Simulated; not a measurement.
MnRh: single-point calculation

System: MnRh (P4mm, 2 atoms in the cell).
Method: DFT r2SCAN, scalar-relativistic, plane waves, PAW, spin-polarised.

The structure derives from an entry of the Crystallography Open Database. It belongs to a series of runs on one base structure; here: all Mn atoms moved -0.100 Å, as atom 1 towards its neighbour atom 1 (Mn) at 3.044 A. Figures and captions count atoms from 1; the log counts them from 0 in places.

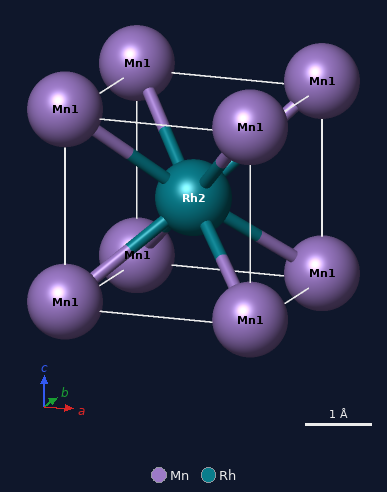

The input geometry (ball-and-stick view of the cell of the calculation, set on other vectors, seen slightly off an axis; atoms are numbered from 1 in the order of the input). An atom can appear more than once, as a periodic image.

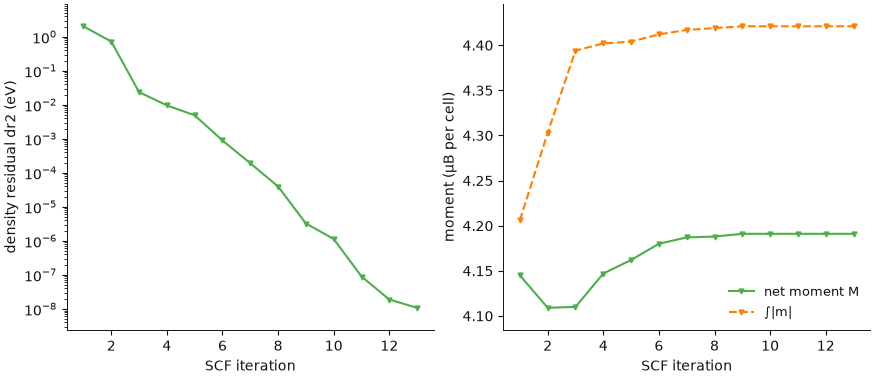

Convergence of the self-consistent field: density residual dr2 and magnetic moment against the SCF iteration. The residual falls at every step. The net moment stays at 4.2 μB per cell.

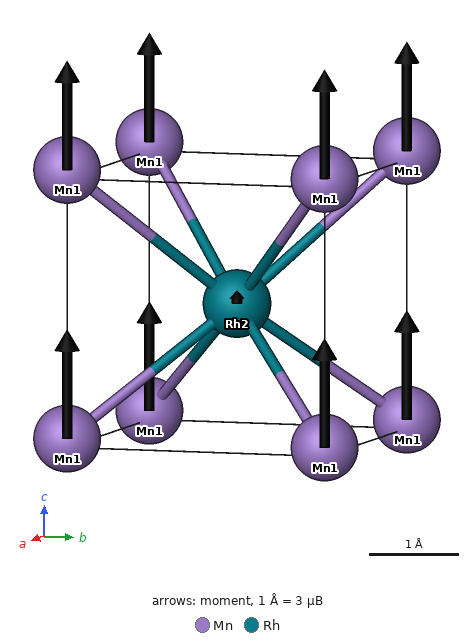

Magnetic moments of the sites as black arrows (ball-and-stick view of the cell of the calculation, set on other vectors, seen slightly off an axis; atoms are numbered from 1 in the order of the input); small moments hardly show. The run is collinear, so the axis drawn is arbitrary. Site moments: Mn1 (3.72 μB); Rh2 (0.45 μB). They are counted near the atoms and needn't add up to the moment of the cell.

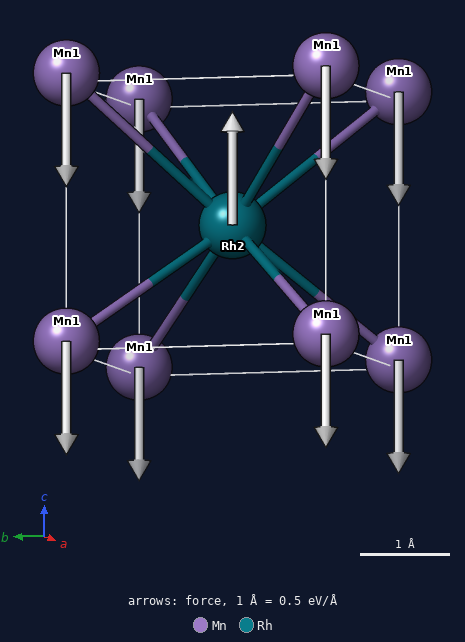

Forces on the atoms as white arrows (ball-and-stick view of the cell of the calculation, set on other vectors, seen at an oblique angle; atoms are numbered from 1 in the order of the input). The largest act on Rh2 (0.65 eV/Å); Mn1 (0.65 eV/Å). The geometry is not a stationary point of this energy.

The input that produced these results follows, with the program's output.

Input
```yaml
crystal:
  lattice:
    - [3.044, 0.0, 0.0]
    - [0.0, 3.044, 0.0]
    - [0.0, 0.0, 3.044]
  atoms:
    - { symbol: Mn, position: [0.0328515112, 0.0, 0.0], spin: 4.11 }
    - { symbol: Rh, position: [0.5, 0.5, 0.5], spin: 0.55 }
basis:
  ecutwfc: 500
kpoints:
  mp_grid: { grid: [16, 16, 16] }
hamiltonian:
  xc: r2scan
scf:
  occupations: { method: gaussian, width: 0.15 }
output:
  forces: true
  stress: true
  eigenvalues: true
  populations: true
magnetization:
  spin_polarized: true
```

Launch command:
```bash
dft run input.yaml --threads 1 --pin off --max-ram 2560MiB --backend cpu --events-out ev --progress --plain --runs-dir out
```

Output
```
Engine: dft, x86_64-unknown-linux-gnu
Pseudopotentials: kind: paw
Pseudopotential: Mn, paw, valence charge 15, recommended cutoff 500 eV (meta_gga), Mn.paw
Pseudopotential: Rh, paw, valence charge 17, recommended cutoff 500 eV (meta_gga), Rh.paw
Functional definition: r2SCAN
  parameter k0 = 0.174
  parameter k1 = 0.065
  parameter a1 = 4.9479
  exchange = r2scan_x(k0 = k0, k1 = k1, a1 = a1)
  correlation = r2scan_c
Crystal: 2 atoms, lattice volume = 28.206 Å³
Basis set: ecut = 500 eV, 739 PW (Γ), exchange–correlation on 96×96×96 points (64 copies of the dense FFT grid, shifted against one another)
Bands: 23, of which v1, the nominal top of the filled ones, is band 16 counted from 1 (15 counted from 0)
Symmetry: 8 space group operations
Space group: P4mm (ITA 99), of the structure as read, at distance tolerance 3.0e-5 Å
Magnetic group: BNS 99.163 (UNI 823), of the structure as read, at distance tolerance 3.0e-5 Å
k-points: 405 of 4096 (time reversal used)
Non-local potential: Mn, projectors of the file, l = 0: 3, l = 1: 2, l = 2: 3, l = 3: 1
Non-local potential: Rh, projectors of the file, l = 0: 3, l = 1: 2, l = 2: 2, l = 3: 1
PAW form: soft (Blöchl's): semilocal exchange-correlation on the pseudo side does not see the compensation charge
PAW frozen core: Mn, regenerated for the run's functional (the file was generated under x = pbe(κ = 0.804, μ = 0.2195149727645171), c = pbe(β = 0.06672455060314922))
PAW frozen core: Rh, regenerated for the run's functional (the file was generated under x = pbe(κ = 0.804, μ = 0.2195149727645171), c = pbe(β = 0.06672455060314922))
PAW one-centre angular grid: Mn, 590 points (default); XC on 160 Gauss nodes
PAW one-centre angular grid: Rh, 590 points (default); XC on 160 Gauss nodes
Initial density: superposition of atomic densities (chi_scale 0.1, normalization cell)
Starting moments: Σ|m| = 4.66 μB on 2 of 2 sites
Initial wavefunctions: pseudopotential atomic-orbital guess
Functional: x = r2scan, c = r2scan; τ floored in thin density (d = 2e-4 eV/Å³)
SCF iter   1: F=—  HF=-10320.259025 eV  |F-HF|=—  |Δ(HF+E_count)|=         —  Δρ=4.75e-2 (↑4.41e-2 ↓4.75e-2)  dr2=2.04e0  dr2_τ=2.00e-2  dr2_m=1.00e-1  M=4.145 μB ∫|m|=4.206 μB  β_m=1.00  ethr=3.10e-3  ⟨swp⟩=4.8  Hψ=69657  notcnv=0
Mixer restart at iter 1: flushing history
preconditioner: auto → none  [metal: Δε(μ)=0.000 eV  Ē_g=9.635 eV  σ=0.150 eV  W_gap=0.00  n_scr=6 (ndim 8)  ℏωp=28.0 eV  f_vac=0.000  D(μ)=2.12/eV (n_scr^D=26)  sad-step TF]
SCF iter   2: F=—  HF=-10319.943487 eV  |F-HF|=—  |Δ(HF+E_count)|=   3.16e-1  Δρ=2.89e-2 (↑2.11e-2 ↓2.89e-2)  dr2=7.26e-1  dr2_τ=5.52e-3  dr2_m=1.50e-2  M=4.109 μB ∫|m|=4.303 μB  β_m=1.00  ethr=3.10e-3  ⟨swp⟩=2.1  Hψ=30561  notcnv=0  defer=1162  κ⁻¹=1.0e0(r=1)
SCF iter   3: F=—  HF=-10319.984723 eV  |F-HF|=—  |Δ(HF+E_count)|=   4.12e-2  Δρ=9.00e-3 (↑9.00e-3 ↓6.52e-3)  dr2=2.37e-2  dr2_τ=1.48e-3  dr2_m=4.16e-3  M=4.110 μB ∫|m|=4.394 μB  β_m=1.00  ethr=2.27e-3  ⟨swp⟩=2.1  Hψ=30236  notcnv=0  defer=1162  κ⁻¹=1.0e-1(r=2)
SCF iter   4: F=—  HF=-10320.029064 eV  |F-HF|=—  |Δ(HF+E_count)|=         —  Δρ=6.16e-3 (↑6.16e-3 ↓4.47e-3)  dr2=9.65e-3  dr2_τ=3.96e-4  dr2_m=7.43e-4  M=4.147 μB ∫|m|=4.402 μB  β_m=1.00  ethr=7.39e-5  ⟨swp⟩=1.5  Hψ=27681  notcnv=0  defer=1155
Mixer restart at iter 4: flushing history
SCF iter   5: F=—  HF=-10320.052517 eV  |F-HF|=—  |Δ(HF+E_count)|=   2.35e-2  Δρ=4.07e-3 (↑4.07e-3 ↓3.37e-3)  dr2=4.93e-3  dr2_τ=2.38e-4  dr2_m=1.08e-4  M=4.162 μB ∫|m|=4.404 μB  β_m=1.00  ethr=3.02e-5  ⟨swp⟩=1.9  Hψ=25753  notcnv=0  defer=1155  κ⁻¹=1.0e0(r=1)
SCF iter   6: F=—  HF=-10320.076416 eV  |F-HF|=—  |Δ(HF+E_count)|=   2.39e-2  Δρ=1.45e-3 (↑1.45e-3 ↓1.33e-3)  dr2=8.96e-4  dr2_τ=2.65e-5  dr2_m=6.44e-6  M=4.180 μB ∫|m|=4.412 μB  β_m=1.00  ethr=1.54e-5  ⟨swp⟩=2.0  Hψ=33961  notcnv=0  defer=1163  κ⁻¹=1.3e-1(r=2)
SCF iter   7: F=—  HF=-10320.081452 eV  |F-HF|=—  |Δ(HF+E_count)|=   5.04e-3  Δρ=5.60e-4 (↑4.83e-4 ↓5.60e-4)  dr2=1.92e-4  dr2_τ=3.61e-6  dr2_m=3.31e-6  M=4.187 μB ∫|m|=4.417 μB  β_m=1.00  ethr=2.80e-6  ⟨swp⟩=2.0  Hψ=31505  notcnv=0  defer=1163  κ⁻¹=4.5e-2(r=3)
SCF iter   8: F=—  HF=-10320.082288 eV  |F-HF|=—  |Δ(HF+E_count)|=   8.36e-4  Δρ=3.14e-4 (↑3.14e-4 ↓1.91e-4)  dr2=3.97e-5  dr2_τ=5.17e-7  dr2_m=2.48e-6  M=4.188 μB ∫|m|=4.419 μB  β_m=1.00  ethr=6.00e-7  ⟨swp⟩=2.5  Hψ=31384  notcnv=0  defer=1163  κ⁻¹=2.8e-3(r=4)
SCF iter   9: F=—  HF=-10320.082537 eV  |F-HF|=—  |Δ(HF+E_count)|=   2.49e-4  Δρ=9.59e-5 (↑9.59e-5 ↓5.86e-5)  dr2=3.25e-6  dr2_τ=4.34e-8  dr2_m=7.00e-7  M=4.191 μB ∫|m|=4.421 μB  β_m=1.00  ethr=1.24e-7  ⟨swp⟩=2.0  Hψ=26399  notcnv=0  defer=1163  κ⁻¹=3.9e-4(r=5)
SCF iter  10: F=—  HF=-10320.082543 eV  |F-HF|=—  |Δ(HF+E_count)|=   6.40e-6  Δρ=6.36e-5 (↑6.36e-5 ↓3.22e-5)  dr2=1.14e-6  dr2_τ=2.45e-8  dr2_m=2.18e-7  M=4.191 μB ∫|m|=4.421 μB  β_m=1.00  ethr=1.01e-8  ⟨swp⟩=2.0  Hψ=31245  notcnv=0  defer=1163  κ⁻¹=1.2e-4(r=6)
SCF iter  11: F=—  HF=-10320.082545 eV  |F-HF|=—  |Δ(HF+E_count)|=   1.49e-6  Δρ=1.25e-5 (↑1.02e-5 ↓1.25e-5)  dr2=8.99e-8  dr2_τ=3.55e-9  dr2_m=3.10e-9  M=4.191 μB ∫|m|=4.421 μB  β_m=1.00  ethr=3.56e-9  ⟨swp⟩=2.0  Hψ=26199  notcnv=0  defer=1163  κ⁻¹=2.4e-5(r=7)
SCF iter  12: F=—  HF=-10320.082545 eV  |F-HF|=—  |Δ(HF+E_count)|=   3.22e-7  Δρ=6.82e-6 (↑6.82e-6 ↓6.54e-6)  dr2=1.89e-8  dr2_τ=1.11e-9  dr2_m=1.06e-9  M=4.191 μB ∫|m|=4.421 μB  β_m=1.00  ethr=2.81e-10  ⟨swp⟩=2.2  Hψ=27912  notcnv=0  defer=1163  κ⁻¹=1.8e-6(r=8)
SCF iter  13: F=-10320.082545 eV  HF=-10320.082545 eV  |F-HF|=3.24e-9  |Δ(HF+E_count)|=   8.09e-8  Δρ=4.23e-6 (↑4.23e-6 ↓2.57e-6)  dr2=1.08e-8  dr2_τ=2.84e-10  dr2_m=8.86e-10  M=4.191 μB ∫|m|=4.421 μB  ethr=5.90e-11  ⟨swp⟩=5.4  Hψ=71347  notcnv=0
SCF 1 converged in 13 iterations: F = -10320.082545 eV  dr2 = 1.08e-8
  greatest PAW one-centre occupation: 1.003 electrons in one spin orbital (limit 2), on the Mn atom at site 0 (counted from 0), in its partial waves of l = 1
the search or the solves at the SCF's close seem to have found levels that the self-consistency loop had missed (the run counts 1). By its estimate they hold under 1e-12 electrons; where the run keeps them, the occupations were computed again with them
this state was not tested for a lower state beside it, because the mixer in use, unlike msr1, does not test its closes by its own steps (another_mixer; see scf.mixing.algorithm and scf.lower_state_search)
SCF converged after 13 iterations
Magnetization: 4.1913 μB (18.0957 up, 13.9043 down)
Absolute magnetization: 4.4146 μB (∫|ρ↑−ρ↓|, with the PAW one-centre terms)
Spin contamination: 0.2185 ħ² per cell (⟨S²⟩ above its minimum at these occupations)
Per-site moments (μB) at R_I (Å): [(3.7227657685739235, 1.064142232894688), (0.4474222404442314, 1.064142232894688)]
Free energy (F): -10320.082545 eV
Harris-Foulkes:  -10320.082545 eV  (|F-HF|=3.24e-9)
Internal energy: -10320.063116 eV  (E = F + TS)
E sigma→0 (E₀):  -10320.072831 eV
Entropy (-TS):   -0.019429 eV (-9.714 meV/atom)
Fermi energy:    18.065908 eV
--- Per-component energies (eV) ---
  E_band       = -368.880972
  E_kinetic    = 874.003588
  E_local      = -3469.749838  (includes V_loc(G=0)·N_el)
  E_nonlocal   = 604.692505
  E_hartree    = 1329.192807
  E_xc         = -325.400046
  E_vxc        = -474.397372  (∫ρ·V_xc dr)
  E_paw        = -4918.097434  (= ΣΔE_a)
  E_vpaw       = -594.362377  (= ΣTr[D̂ρ^β])
  E_aug_tail   = 0.000624  (compensation charges beyond the density's cutoff)
  E_vtau       = 32.549572  (kinetic-family band-sum trace: ∫τ·v_τ [+ j·A + Jᵃ·Aᵃ] dr)
  E_ewald      = -4414.052320
  E_core_change = -0.653003  (= ΣΔE_core)
  E_smearing   = -0.019429  (= −TS)
  E_closure    = 0.000000  (closes the sum)
  Σ components = -10320.082545   (vs F -10320.082545, Δ=0.00e0)
--- Forces (eV/Å), atoms counted from 1 ---
  atom   1  Mn    -0.65236741     0.00000000     0.00000000
  atom   2  Rh     0.65238403    -0.00000000     0.00000000
  max |Σ_I F_I| component: 1.66e-5 eV/Å
--- Stress (GPa, compression-positive) ---
       -3.198368       0.000000       0.000000
        0.000000      -2.620725       0.000000
        0.000000       0.000000      -2.620725
  P = ⅓ Tr σ = -2.8133 GPa (-28.133 kbar)
--- Band table (eV; the first three rows and the last of 810) ---
  k-point 0 ↑: bands = ["-66.3698", "-62.4712", "-33.8212", "-33.8181", "-33.8181", "-29.5257", "-29.5257", "-29.5202", "10.1679", "12.5561", "12.6058", "15.2028", "15.2410", "15.2410", "16.6270", "16.6860", "18.2945", "18.2945", "18.3540", "27.2103", "27.2103", "27.2911", "34.3568"]
  k-point 1 ↑: bands = ["-66.3696", "-62.4709", "-33.8209", "-33.8196", "-33.8177", "-29.5304", "-29.5257", "-29.5201", "10.2469", "12.5994", "12.6433", "15.2022", "15.2422", "15.2628", "16.5878", "16.6951", "18.2113", "18.2618", "18.2688", "26.7688", "27.3884", "27.4653", "34.2846"]
  k-point 2 ↑: bands = ["-66.3691", "-62.4703", "-33.8239", "-33.8200", "-33.8167", "-29.5439", "-29.5256", "-29.5199", "10.4797", "12.7163", "12.7622", "15.2026", "15.2481", "15.3267", "16.4527", "16.7414", "17.9836", "18.0121", "18.1913", "25.6982", "27.8969", "27.9569", "34.0780"]
  k-point 404 ↓: bands = ["-61.9061", "-61.0242", "-29.0797", "-29.0797", "-29.0583", "-28.5427", "-28.5427", "-28.5420", "14.2525", "14.2686", "14.2686", "17.8062", "17.8178", "17.8178", "19.0084", "19.0110", "21.9280", "21.9313", "27.6900", "27.6900", "27.7180", "28.0830", "28.8952"]
--- Löwdin populations: 2 sites ---
  site symbol       q [e]    m [muB]
     0     Mn     14.3979     3.8963
     1     Rh     17.3032     0.3679
  spilling = 0.009340 (of n_electrons = 32.000000)
```

File populations.tsv
```
# site	symbol	l	j	q_up	q_dn
# orbitals = lowdin
# n_electrons = 32.000000
# spilling = 0.009340
0	Mn	0_3S	-	0.999074	0.999255
0	Mn	0_4S	-	0.424559	0.431476
0	Mn	1_3P	-	2.998476	2.998511
0	Mn	2_3D	-	4.724991	0.821549
1	Rh	0_4S	-	0.995616	0.995172
1	Rh	0_5S	-	0.396151	0.479257
1	Rh	1_4P	-	2.997517	2.995425
1	Rh	2_4D	-	4.446262	3.997833
```

Summary

- outcome: converged
- space group (tolerance 0.01 Å): P4mm (99)
- electrons treated: 32
- free energy: −10320.0825 eV
- Fermi energy: 18.066 eV
- gap on the k-point mesh: none (metallic)
- net moment of the cell: 4.19 μB
- integrated absolute moment: 4.41 μB
- pressure: −2.81 GPa
- largest force (length of the vector): 0.652 eV/Å
- hardware: 1 thread of Oxide Virtual Turin-like (Zen 5), 32 GiB of memory available, shared host
- wall time: 87 s
- peak memory: 0.95 GiB

Remarks

The electronic state found may not be the lowest one. The program warns: the state was not tested for a lower one.
